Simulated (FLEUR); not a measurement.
# HoS: which magnetic order is lowest, part 2 of 3

A self-consistent run ends on one state, which hangs on the start. Several orders of HoS are started in FLEUR and their energies compared.

FLEUR MaX-R8.1; PBE with U = 6 eV on Ho f; all-electron FLAPW, Dirac cores, scalar-relativistic bands.

So far, largest spin moment in the muffin-tin sphere (μB): step 2 (order 1, typed as ferro +) 3.93.

**3. Run 2 (antiferro q=(0,1/2,1/2) +-)**

Another pattern of signs weighs the neighbour shells otherwise.

The cell is doubled to 4 atoms to hold this order. The mesh is halved along the doubled vector, so that both cells sample the same points. The k list default-1 (kpts.xml, not shown) is a Γ-centred 8×4×8 mesh.

The input, inp.xml:

```
<?xml version="1.0" encoding="UTF-8" standalone="no"?>
<fleurInput fleurInputVersion="0.39">
   <comment>
      HoS
   </comment>
   <calculationSetup>
      <cutoffs Kmax="3.77" Gmax="11.3" GmaxXC="11.3" numbands="0"/>
      <scfLoop itmax="130" minDistance="0.0001" maxIterBroyd="15" imix="Anderson" alpha="0.05" precondParam="0.0" spinf="2.0" sdNocoIR="T"/>
      <coreElectrons ctail="T" frcor="F" kcrel="0" coretail_lmax="0"/>
      <xcFunctional name="pbe" relativisticCorrections="F"/>
      <magnetism jspins="2"/>
      <soc l_soc="F" theta="0.0" phi="0.0" spav="F"/>
      <expertModes spex="0" secvar="F"/>
      <geometryOptimization l_f="F" forcealpha="1.0" forcemix="BFGS" epsdisp="0.00001" epsforce="0.00001"/>
      <ldaU l_linMix="F" mixParam="0.05" spinf="1.0"/>
   </calculationSetup>
   <cell>
      <bzIntegration valenceElectrons="54.0" mode="hist" fermiSmearingEnergy="0.00293995">
         <kPointListSelection listName="default-1"/>
         <xi:include xmlns:xi="http://www.w3.org/2001/XInclude" href="kpts.xml"> </xi:include>
      </bzIntegration>
      <xi:include xmlns:xi="http://www.w3.org/2001/XInclude" href="sym.xml"> </xi:include>
      <bulkLattice scale="1.0">
         <bravaisMatrix>
            <row-1>    0.0000000000000000     5.1636766354694998     5.1636766354694998</row-1>
            <row-2>   10.3273532709389997     0.0000000000000000    10.3273532709389997</row-2>
            <row-3>   10.3273532709389997     5.1636766354694998     5.1636766354694998</row-3>
         </bravaisMatrix>
      </bulkLattice>
   </cell>
   <atomSpecies>
      <species name="Holmium (H4.000" element="Ho" atomicNumber="67">
         <mtSphere radius="2.8" gridPoints="925" logIncrement="0.014"/>
         <atomicCutoffs lmax="10" lnonsphr="8"/>
         <electronConfig flipSpins="F">
            <coreConfig>(1s1/2) (2s1/2) (2p1/2) (2p3/2) (3s1/2) (3p1/2) (3p3/2) (4s1/2) (3d3/2) (3d5/2) (4p1/2) (4p3/2) (4d3/2) (4d5/2)</coreConfig>
            <valenceConfig>(5s1/2) (5p1/2) (5p3/2) (6s1/2) (4f5/2) (4f7/2)</valenceConfig>
            <stateOccupation state="(4f5/2)" spinUp="3.0" spinDown="1.7142857142857"/>
            <stateOccupation state="(4f7/2)" spinUp="4.0" spinDown="2.2857142857143"/>
         </electronConfig>
         <energyParameters s="6" p="6" d="5" f="4"/>
         <ldaU l="3" U="6.0" J="0.0" l_amf="F"/>
         <lo type="SCLO" l="0" n="5" eDeriv="0"/>
         <lo type="SCLO" l="1" n="5" eDeriv="0"/>
      </species>
      <species name="Holmium (H-4.000" element="Ho" atomicNumber="67">
         <mtSphere radius="2.8" gridPoints="925" logIncrement="0.014"/>
         <atomicCutoffs lmax="10" lnonsphr="8"/>
         <electronConfig flipSpins="F">
            <coreConfig>(1s1/2) (2s1/2) (2p1/2) (2p3/2) (3s1/2) (3p1/2) (3p3/2) (4s1/2) (3d3/2) (3d5/2) (4p1/2) (4p3/2) (4d3/2) (4d5/2)</coreConfig>
            <valenceConfig>(5s1/2) (5p1/2) (5p3/2) (6s1/2) (4f5/2) (4f7/2)</valenceConfig>
            <stateOccupation state="(4f5/2)" spinUp="1.7142857142857" spinDown="3.0"/>
            <stateOccupation state="(4f7/2)" spinUp="2.2857142857143" spinDown="4.0"/>
         </electronConfig>
         <energyParameters s="6" p="6" d="5" f="4"/>
         <ldaU l="3" U="6.0" J="0.0" l_amf="F"/>
         <lo type="SCLO" l="0" n="5" eDeriv="0"/>
         <lo type="SCLO" l="1" n="5" eDeriv="0"/>
      </species>
      <species name="Sulfur (S)" element="S" atomicNumber="16">
         <mtSphere radius="1.99" gridPoints="659" logIncrement="0.018"/>
         <atomicCutoffs lmax="8" lnonsphr="6"/>
         <electronConfig flipSpins="F">
            <coreConfig>(1s1/2) (2s1/2) (2p1/2) (2p3/2)</coreConfig>
            <valenceConfig>(3s1/2) (3p1/2) (3p3/2)</valenceConfig>
            <stateOccupation state="(3p1/2)" spinUp="0.666667" spinDown="0.666667"/>
            <stateOccupation state="(3p3/2)" spinUp="1.333333" spinDown="1.333333"/>
         </electronConfig>
         <energyParameters s="3" p="3" d="3" f="4"/>
      </species>
   </atomSpecies>
   <atomGroups>
      <atomGroup species="Holmium (H4.000">
         <relPos label="                   1">.0000000000 .0000000000 .0000000000</relPos>
         <force calculate="T" relaxXYZ="TTT"/>
      </atomGroup>
      <atomGroup species="Holmium (H-4.000">
         <relPos label="                   2">.0000000000 1.000/2.000 .0000000000</relPos>
         <force calculate="T" relaxXYZ="TTT"/>
      </atomGroup>
      <atomGroup species="Sulfur (S)">
         <relPos label="                   3">1.000/2.000 .0000000000 1.000/2.000</relPos>
         <force calculate="T" relaxXYZ="TTT"/>
      </atomGroup>
      <atomGroup species="Sulfur (S)">
         <relPos label="                   4">1.000/2.000 1.000/2.000 1.000/2.000</relPos>
         <force calculate="T" relaxXYZ="TTT"/>
      </atomGroup>
   </atomGroups>
   <output dos="F" band="F" slice="F">
      <bandDOS minEnergy="-.5*Htr" maxEnergy="0.5*Htr" sigma="0.015" storeEVData="T"/>
      <plotting iplot="0" polar="F">
         <plot TwoD="T" vec1="  1.0  0.0  0.0" vec2="  0.0  1.0  0.0" vec3="  0.0  0.0  1.0" zero="  0.0  0.0  0.0" file="plot"/>
      </plotting>
      <moessbauerParams electricFieldGradient="F" isomerShift="F" coreHyperfine="F" valenceHyperfine="F"/>
   </output>
</fleurInput>
```

The input, crystal.txt:

```
HoS
&input film=F cartesian=F /
0.00000000000  2.73250000000  2.73250000000
5.46500000000  0.00000000000  5.46500000000
5.46500000000  2.73250000000  2.73250000000
1.8897261246
1.0 1.0 1.0

4
67 0.00000000000  0.00000000000  0.00000000000 : 4.000
67 0.00000000000  0.50000000000  0.00000000000 : -4.000
16 0.50000000000  0.00000000000  0.50000000000
16 0.50000000000  0.50000000000  0.50000000000

&kpt div1=8 div2=4 div3=8 gamma=T /
```

Launch:

```
$ OMP_NUM_THREADS=1 inpgen -f crystal.txt > inpgen.log  # inp.xml is then edited as shown
$ OMP_NUM_THREADS=1 mpirun -n 4 fleur_MPI > fleur.log
```

The program printed:

```text
[banner, memory and clock lines left out]
Welcome to FLEUR        (www.flapw.de)
      MaX-Release 8.1          (www.max-centre.eu)

 ========== k-point set info ==========
 Selected k-point list: default-1
 k-point list type: mesh
 0 x 0 x 0
 Number of k points: 80

 ------------Calculation Setup---------------------------
 Number of PE/node        :            4
 Number of OMP-threads    :            1
 k-points in parallel     :            4
 pe's per k-point         :            1
 No of k-point loops      :           20
 Eigenvalue solver        :       lapack
 Number of basis functions:          540
 Approximate size of matrices (H+S) per k-point:         0.004 GB
 Iteration:     1   Distance:      55.29831846 me/bohr^3
 Iteration:     2   Distance:      51.00632504 me/bohr^3
 Iteration:     3   Distance:      44.08702477 me/bohr^3
 Iteration:     4   Distance:      58.71552851 me/bohr^3
 Iteration:     5   Distance:      47.49280247 me/bohr^3
 Iteration:     6   Distance:      15.51019980 me/bohr^3
 Iteration:     7   Distance:       5.06064321 me/bohr^3
 Iteration:     8   Distance:       3.67928748 me/bohr^3
 Iteration:     9   Distance:       3.32838887 me/bohr^3
 Iteration:    10   Distance:       2.89932401 me/bohr^3
[... 27 iterations left out ...]
 Iteration:    38   Distance:       0.00012088 me/bohr^3
 Iteration:    39   Distance:       0.00012015 me/bohr^3
 Iteration:    40   Distance:       0.00012656 me/bohr^3
 Iteration:    41   Distance:       0.00013772 me/bohr^3
 Iteration:    42   Distance:       0.00014975 me/bohr^3
 Iteration:    43   Distance:       0.00019914 me/bohr^3
 Iteration:    44   Distance:       0.00017271 me/bohr^3
 Iteration:    45   Distance:       0.00013231 me/bohr^3
 Iteration:    46   Distance:       0.00010422 me/bohr^3
 Iteration:    47   Distance:       0.00008648 me/bohr^3

 ********************************************************************
 Run finished successfully
 Stop message:
   all done
 ********************************************************************

--- out.xml (last complete iteration) ---
<iteration numberForCurrentRun="   47" overallNumber="   47">
         [... left out ...]
         <bandgap value="0.0061500736" units="eV"/>
         <sumValenceSingleParticleEnergies value="-7.2266973092" units="Htr"/>
         <FermiEnergy value="0.3911617765" units="Htr"/>
         <valenceDensity>
            <mtCharges spin="1">
               <mtCharge atomType="1" total="11.6384579" s="1.0865396" p="3.0371117" d="0.5042658" f="7.0023543"/>
               <mtCharge atomType="2" total="7.6754963" s="1.0817676" p="3.0265154" d="0.4443503" f="3.1147001"/>
               <mtCharge atomType="3" total="1.9821147" s="0.6707240" p="1.2833791" d="0.0267647" f="0.0010458"/>
               <mtCharge atomType="4" total="1.9781471" s="0.6700433" p="1.2796360" d="0.0271728" f="0.0010843"/>
            </mtCharges>
            <mtCharges spin="2">
               <mtCharge atomType="1" total="7.6754963" s="1.0817676" p="3.0265154" d="0.4443503" f="3.1147000"/>
               <mtCharge atomType="2" total="11.6384579" s="1.0865396" p="3.0371117" d="0.5042658" f="7.0023543"/>
               <mtCharge atomType="3" total="1.9781470" s="0.6700433" p="1.2796360" d="0.0271728" f="0.0010843"/>
               <mtCharge atomType="4" total="1.9821147" s="0.6707240" p="1.2833791" d="0.0267647" f="0.0010458"/>
            </mtCharges>
            <spinDependentCharge spin="1" total="27.0000001" interstitial="3.7257841" mtSpheres="23.2742160"/>
            <spinDependentCharge spin="2" total="26.9999999" interstitial="3.7257840" mtSpheres="23.2742159"/>
            <totalCharge value="54.0000000000"/>
         </valenceDensity>
         [... left out ...]
         <magneticMomentsInMTSpheres units="muBohr">
            <globalMagMoment atomType="1" vec="0.00000   0.00000   3.96296"/>
            <localMagMoment atomType="1" vec="0.00000   0.00000   3.96296"/>
            <globalMagMoment atomType="2" vec="0.00000   0.00000  -3.96296"/>
            <localMagMoment atomType="2" vec="0.00000   0.00000  -3.96296"/>
            <globalMagMoment atomType="3" vec="0.00000   0.00000   0.00397"/>
            <localMagMoment atomType="3" vec="0.00000   0.00000   0.00397"/>
            <globalMagMoment atomType="4" vec="0.00000   0.00000  -0.00397"/>
            <localMagMoment atomType="4" vec="0.00000   0.00000  -0.00397"/>
         </magneticMomentsInMTSpheres>
         [... left out ...]
         <totalEnergy value="   -26055.7704677886" units="Htr">
            <sumOfEigenvalues value="   -15941.0574125085">
               <coreElectrons value="-15933.8307151992"/>
               <valenceElectrons value="-7.2266973092"/>
            </sumOfEigenvalues>
            <densityCoulombPotentialIntegral value="-43757.7723994362"/>
            <densityEffectivePotentialIntegral value="-44535.2523573132"/>
            <chargeDenXCDenIntegral value="-595.2182505455"/>
            <FockExchangeEnergyValence value="0.0000000000"/>
            <FockExchangeEnergyCore value="0.0000000000"/>
         [... left out ...]
            <dftUCorrection value="-2.2022242057"/>
            <tkbTimesEntropy value="0.0022094836"/>
            <freeEnergy value="-26055.7726772722"/>
            <extrapolationTo0K value="-26055.7715725304"/>
         </totalEnergy>
         [... left out ...]
         <ldaUDensityMatrixConvergence>
            <distance spin="1" distance="0.000006"/>
            <distance spin="2" distance="0.000006"/>
         </ldaUDensityMatrixConvergence>
         <densityConvergence units="me/bohr^3">
            <chargeDensity spin="1" distance="0.0000570787"/>
            <chargeDensity spin="2" distance="0.0000554279"/>
            <overallChargeDensity distance="0.0000864831"/>
            <spinDensity distance="0.0000719801"/>
         </densityConvergence>
      </iteration>
```

Wall time 4.8 min (4 MPI ranks of Arm Neoverse V2, shared host); peak memory 0.48 GiB; 19 min of CPU time.

Spin moment in the muffin-tin sphere by atom:

```
atom  spin moment in the muffin-tin sphere (μB)
 Ho1                                       3.96
 Ho2                                      -3.96
  S3                                       0.00
  S4                                       0.00
```

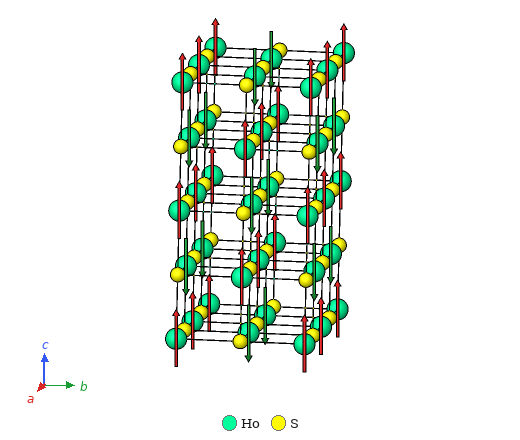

Spin moment in the muffin-tin sphere as arrows, the longest 3.96 μB. Up and down stand for the sign. Arrows give size and sign along the axis of quantisation, drawn up and down the page. The two directions have two colours. 2×1×2 conventional cells are drawn. Some periodic images of atoms are drawn too.

This step gave:

```
free energy                                                       : -709013.6943 eV
program's band gap on this mesh (in a metal only a level spacing) : 0.006150 eV
magnetization                                                     : 0 μB
final state                                                       : antiferromagnetic
```

It lies 2.40 meV a seeded atom under the first start, and its largest moment is 3.96 μB against 3.93 μB.

**4. Order 3, typed as antiferro q=(0,0,1/2) +-**

Reversing part of the moments tests the sign of the couplings between them.

This order needs a doubled cell of 4 atoms. The mesh is halved along the doubled vector, so that both cells sample the same points. The k list default-1 (kpts.xml, not shown) is a Γ-centred 8×8×4 mesh.

inp.xml, as its differences from that of step 3:

```diff
@@ -25,4 +25,4 @@
             <row-1>    0.0000000000000000     5.1636766354694998     5.1636766354694998</row-1>
-            <row-2>   10.3273532709389997     0.0000000000000000    10.3273532709389997</row-2>
-            <row-3>   10.3273532709389997     5.1636766354694998     5.1636766354694998</row-3>
+            <row-2>    5.1636766354694998     0.0000000000000000     5.1636766354694998</row-2>
+            <row-3>   10.3273532709389997    10.3273532709389997     0.0000000000000000</row-3>
          </bravaisMatrix>
@@ -77,3 +77,3 @@
       <atomGroup species="Holmium (H-4.000">
-         <relPos label="                   2">.0000000000 1.000/2.000 .0000000000</relPos>
+         <relPos label="                   2">.0000000000 .0000000000 1.000/2.000</relPos>
          <force calculate="T" relaxXYZ="TTT"/>
@@ -81,7 +81,4 @@
       <atomGroup species="Sulfur (S)">
-         <relPos label="                   3">1.000/2.000 .0000000000 1.000/2.000</relPos>
-         <force calculate="T" relaxXYZ="TTT"/>
-      </atomGroup>
-      <atomGroup species="Sulfur (S)">
-         <relPos label="                   4">1.000/2.000 1.000/2.000 1.000/2.000</relPos>
+         <relPos label="                   3">1.000/2.000 1.000/2.000 1.000/4.000</relPos>
+         <relPos label="                   4">1.000/2.000 1.000/2.000 -1.000/4.000</relPos>
          <force calculate="T" relaxXYZ="TTT"/>
```

The input, crystal.txt:

```
HoS
&input film=F cartesian=F /
0.00000000000  2.73250000000  2.73250000000
2.73250000000  0.00000000000  2.73250000000
5.46500000000  5.46500000000  0.00000000000
1.8897261246
1.0 1.0 1.0

4
67 0.00000000000  0.00000000000  0.00000000000 : 4.000
67 0.00000000000  0.00000000000  0.50000000000 : -4.000
16 0.50000000000  0.50000000000  0.25000000000
16 0.50000000000  0.50000000000  0.75000000000

&kpt div1=8 div2=8 div3=4 gamma=T /
```

The program printed:

```text
[banner, memory and clock lines left out]
Welcome to FLEUR        (www.flapw.de)
      MaX-Release 8.1          (www.max-centre.eu)

 ========== k-point set info ==========
 Selected k-point list: default-1
 k-point list type: mesh
 0 x 0 x 0
 Number of k points: 80

 [... set-up left out ...]
 Iteration:     1   Distance:      55.29539108 me/bohr^3
 Iteration:     2   Distance:      51.00304575 me/bohr^3
 Iteration:     3   Distance:      44.01619440 me/bohr^3
 Iteration:     4   Distance:      58.45680902 me/bohr^3
 Iteration:     5   Distance:      47.38745574 me/bohr^3
[...]
[... left out ...]
            <freeEnergy value="-26055.7730371515"/>
            <extrapolationTo0K value="-26055.7720289446"/>
         </totalEnergy>
         [... left out ...]
         <ldaUDensityMatrixConvergence>
            <distance spin="1" distance="0.000012"/>
            <distance spin="2" distance="0.000012"/>
         </ldaUDensityMatrixConvergence>
         <densityConvergence units="me/bohr^3">
            <chargeDensity spin="1" distance="0.0000670520"/>
            <chargeDensity spin="2" distance="0.0000670597"/>
            <overallChargeDensity distance="0.0000964271"/>
            <spinDensity distance="0.0000932081"/>
         </densityConvergence>
      </iteration>
```

Run time: 4.3 min. Hardware: 4 MPI ranks; peak memory 0.46 GiB; 17 min of CPU time.

Spin moment in the muffin-tin sphere by atom:

```
atom  spin moment in the muffin-tin sphere (μB)
 Ho1                                       3.99
 Ho2                                      -3.99
  S3                                       0.00
  S4                                       0.00
```

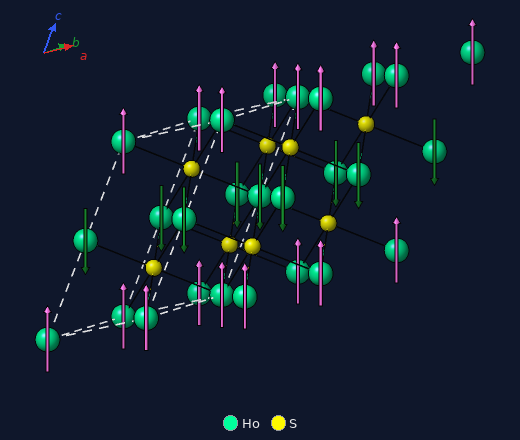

Spin moment in the muffin-tin sphere as arrows, the longest 3.99 μB. Up and down stand for the sign. Arrows give size and sign along the axis of quantisation, drawn up and down the page. The two directions have two colours. Bonds to atoms that aren't drawn are left out. 2×2×1 cells are drawn. Some periodic images of atoms are drawn too.

Read from the output:

| Property | Result |
| --- | --- |
| free energy | -709013.7041 eV |
| program's band gap on this mesh (in a metal only a level spacing) | 7.61e-4 eV |
| magnetization | 0 μB |
| final state | antiferromagnetic |

It lies 7.30 meV a seeded atom under the first start, and its largest moment is 3.99 μB against 3.93 μB.

**5. The states side by side**

Free energies are divided by the number of seeded atoms, so that cells of unlike size compare. Wavevectors q in the names are fractions of the primitive cell's reciprocal vectors.

Orders:

```
                     start        final state  typed order kept  energy over the lowest (meV a seeded atom)  largest sphere moment (μB)  net moment (μB a primitive cell)  mesh matched  CPU time (s)
                   ferro +      ferromagnetic               yes                                       7.299                       3.932                             3.914           yes         69.06
antiferro q=(0,1/2,1/2) +-  antiferromagnetic               yes                                       4.896                       3.963                                 0           yes          1145
  antiferro q=(0,0,1/2) +-  antiferromagnetic               yes                                           0                       3.994                                 0           yes          1033
```

(Continued in part 3 of 3.)

[Logs and program files are shortened in this print: banners, set-up blocks, solver, clock and traceback lines can be left out without a mark of their own.]

[Logs are printed without paths, hosts, clocks, repeated set-up lines and the standing remarks that a program may print on its own settings, such as how far it seeks lower states.]

[Hosts, paths, dates, database ids (printed as entryN), source tags and the programs' standing remarks are cut or masked in the printed files.]

[Where a cell is said to come from a database of computed structures, the database is the Materials Project.]
